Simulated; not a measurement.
# Monte Carlo simulation of the spins in GdIn

GdIn in the tetragonal space group P4/mmm, a = 3.830 Å and c = 3.640 Å. Classical Heisenberg spins (512 of them), simulated by Monte Carlo with exchange couplings computed with PBEsol with a Hubbard term (U − J = 6.0 eV on Gd, a chosen value on which the result depends).

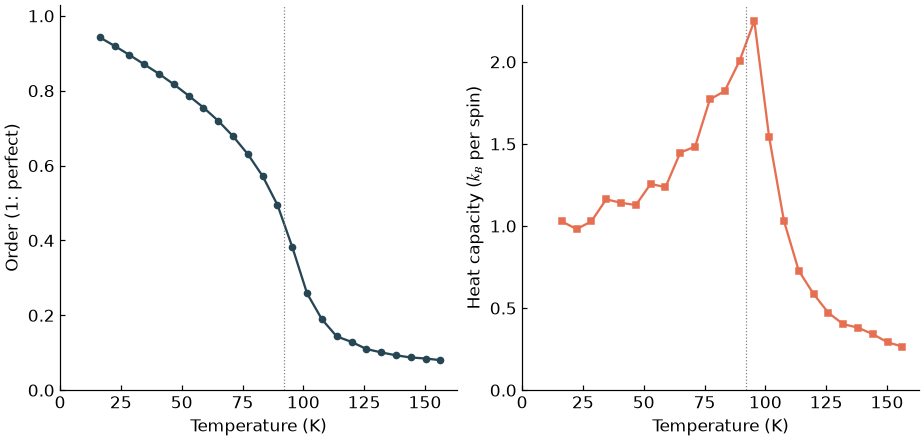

The heat capacity peaks near 92 K, where the antiferromagnetic order breaks down; the grid of temperatures makes this uncertain by some 6 K. Mean-field theory with the same couplings puts the transition at 138 K, about 50 % higher, because it leaves out the fluctuations of neighbouring spins. Couplings and temperature belong to the order that was computed; the real material may order differently. Above the peak a little order remains because the simulated piece of crystal is finite, and the scatter of the points is statistical. Towards low temperature the heat capacity tends to one k_B per spin, not to zero: the spins are classical vectors.

Cost of the run (SCF, exchange couplings and bands, from a saved state, PBEsol+U, spin-polarised, GdIn, 4 atoms, k-mesh 10×5×12, cutoff 420 eV): 27 min of wall time on 4 threads of Arm Neoverse V1, shared host. The earlier runs whose files it reads are not counted.
